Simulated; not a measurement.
# BN: how the gap follows the volume

BN in the cubic space group F4̄3m, with a = 3.623 Å. The volume was set and the cell shape and atoms relaxed; bands by Quantum ESPRESSO with PBE. The gap is that between the band edges, searched over the whole zone.

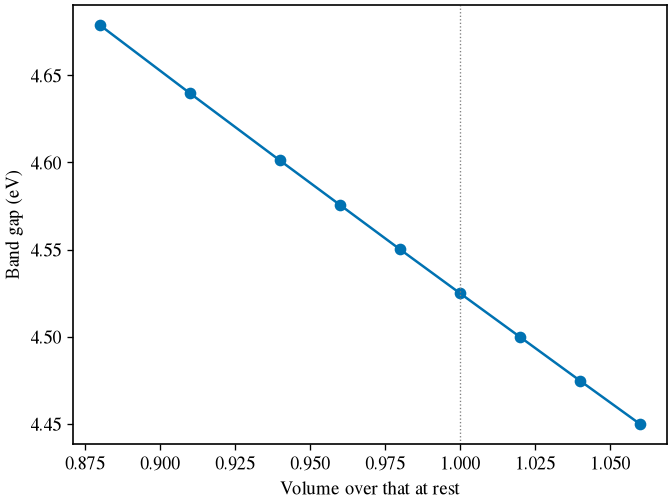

Around the cell at rest the gap narrows as the crystal expands: dE_g/d(ln V) is −1.3 eV, or 3 meV/GPa. PBE as a rule gives gaps that are too small; their change with strain is more reliable. BN usually takes another structure.

Unless a measurement is named, the values are calculated.

Measured cost of this study's runs, whether or not they are used above (Quantum ESPRESSO's pw.x, PBE, BN, 2 atoms, cutoff 84 Ry), all on 4 MPI ranks of Intel Xeon at 2.60GHz (Ice Lake), shared host:

| run | k-mesh | dense mesh | runs | wall time |
| --- | --- | --- | --- | --- |
| SCF | 8×8×8 | – | 11 | 1.7 to 2 s each |
| cell relaxation | 8×8×8 | – | 1 | 4.7 s |
| states at fixed density | 16×16×16 | 16×16×16 | 9 | 3.3 to 3.8 s each |
| bands at fixed density | – | – | 18 | 1.8 to 3.9 s each |

Each time is that of one step. Some steps read the files of earlier runs, which need not all be listed here.

[This study's Quantum ESPRESSO runs used version 7.5.]
